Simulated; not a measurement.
# Al4C3: one candidate structure

Where does Al4C3 go from the start given, structure reported for this formula (R-3m, No. 166)?

Program: an electronic-structure code. Level of theory: DFT PBE, scalar-relativistic, plane waves, PAW. These are calculated values, not measurements.

1 further run of the same task is left out (it didn't finish).

**1. The starting structure**

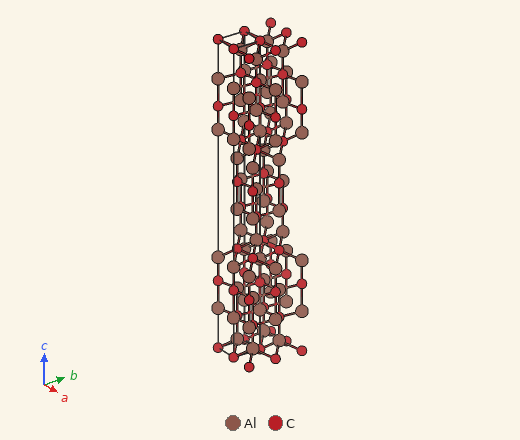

Start, viewed slightly off an axis; aluminium brown, carbon red. 2×2×1 cells are drawn. Atoms on the faces are drawn again on the opposite ones. The cell drawn here is the conventional one.

As a file:

```
Al C
1.0
     1.66450    0.96100    8.32667
    -1.66450    0.96100    8.32667
     0.00000   -1.92200    8.32667
Al C
4 3
Direct
  0.12800 0.12800 0.12800
  0.87200 0.87200 0.87200
  0.29300 0.29300 0.29300
  0.70700 0.70700 0.70700
  0.21700 0.21700 0.21700
  0.78300 0.78300 0.78300
  0.00000 0.00000 0.00000
```

**2. Quick check of gap, pressure and forces**

File input.yaml:

```yaml
crystal:
  lattice:
    - [1.6645003098, 0.9609997019, 8.32667]
    - [-1.6645003098, 0.9609997019, 8.32667]
    - [0.0, -1.9219994038, 8.32667]
  atoms:
    - { symbol: Al, position: [0.128, 0.128, 0.128] }
    - { symbol: Al, position: [0.872, 0.872, 0.872] }
    - { symbol: Al, position: [0.293, 0.293, 0.293] }
    - { symbol: Al, position: [0.707, 0.707, 0.707] }
    - { symbol: C, position: [0.217, 0.217, 0.217] }
    - { symbol: C, position: [0.783, 0.783, 0.783] }
    - { symbol: C, position: [0.0, 0.0, 0.0] }
basis:
  ecutwfc: 420
kpoints:
  mp_grid: { grid: [6, 6, 6] }
hamiltonian:
  xc: pbe
scf:
  occupations: { method: gaussian, width: 0.1 }
  lower_state_search: "off"
output:
  forces: true
  stress: true
  eigenvalues: true
```

The run is started by

```
$ dft run input.yaml --threads 1 --pin off --max-ram 2560MiB --backend cpu --events-out ev --progress --plain --runs-dir out
```

The program printed, cut to the lines that bear on the results:

```text
[...]
SCF converged after 6 iterations
Free energy (F): -2903.405513 eV
[...]
E sigma→0 (E₀):  -2903.405513 eV
Fermi energy:    8.864003 eV
[...]
--- Forces (eV/Å), atoms counted from 1 ---
  atom   1  Al     0.00000000     0.00000000     0.57674420
  atom   2  Al     0.00000000    -0.00000000    -0.57674420
  atom   3  Al     0.00000000     0.00000000     0.59674816
  atom   4  Al     0.00000000    -0.00000000    -0.59674816
  atom   5  C     -0.00000000    -0.00000000    -0.17355752
  atom   6  C      0.00000000     0.00000000     0.17355752
  atom   7  C      0.00000000     0.00000000     0.00000000
[...]
--- Stress (GPa, compression-positive) ---
        3.772340       0.000000       0.000000
        0.000000       3.772340       0.000000
        0.000000       0.000000       3.603945
  P = ⅓ Tr σ = 3.7162 GPa (37.162 kbar)
--- Band table (eV; the first three rows and the last of 32) ---
  k-point 0: bands = ["-5.4462", "-4.1730", "-3.2502", "2.5236", "2.8798", "7.0864", "7.0864", "7.4108", "7.4108", "7.9206", "8.1439", "8.1439", "11.3363", "12.2729", "13.7479", "13.9878", "13.9878", "15.4890"]
[...]
```

Run time: 2.1 s. Hardware: 1 thread of Arm Neoverse V2, shared host; peak memory 0.32 GiB.

Read-out: pressure 3.7 GPa, largest force 0.60 eV/Å, gap on this mesh 1.44 eV. Stress or forces are large, so a loose relaxation on a coarse mesh comes first.

[end of part 1 of 3]
